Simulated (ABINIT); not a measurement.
# Electron bands of MgO₂

MgO₂, trigonal, space group R3̄m (No. 166); a = 3.210 Å and c = 10.482 Å. The bands below were computed with LDA in ABINIT (a plane-wave cutoff of 1034 eV). Dots are the computed points. Zero is the top of the valence band.

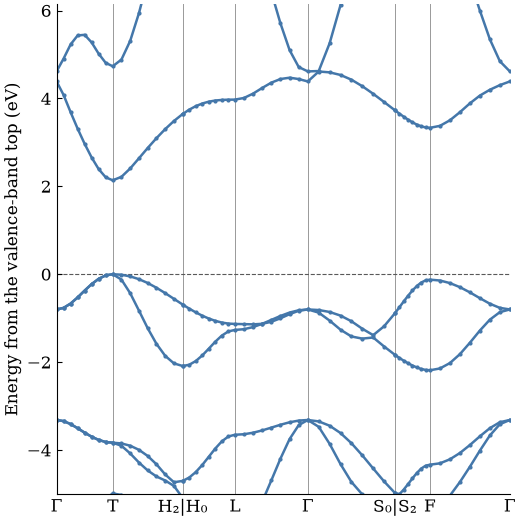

**Where on the path does the valence band peak?** At T.

**Where is the bottom of the conduction band?** At T.

**Is the gap on this path direct, and how large is it?** Direct, 2.14 eV.

Gaps from LDA tend to fall short of measured ones, often by a third or more. The run says nothing on whether this crystal structure is the stable one.

Wall times in the study that this comes from, which may hold more runs than are used here (ABINIT, LDA, MgO2, 3 atoms, cutoff 38 Ha), all on 4 MPI ranks of Intel Xeon Platinum 8223CL at 3.00GHz (Skylake/Cascade Lake), shared host:

| run | k-mesh | wall time |
| --- | --- | --- |
| SCF | 8×8×8 | 38 s |
| bands | – | 18 s |

Each time is that of one step. Some steps read the files of earlier runs, which need not all be listed here.
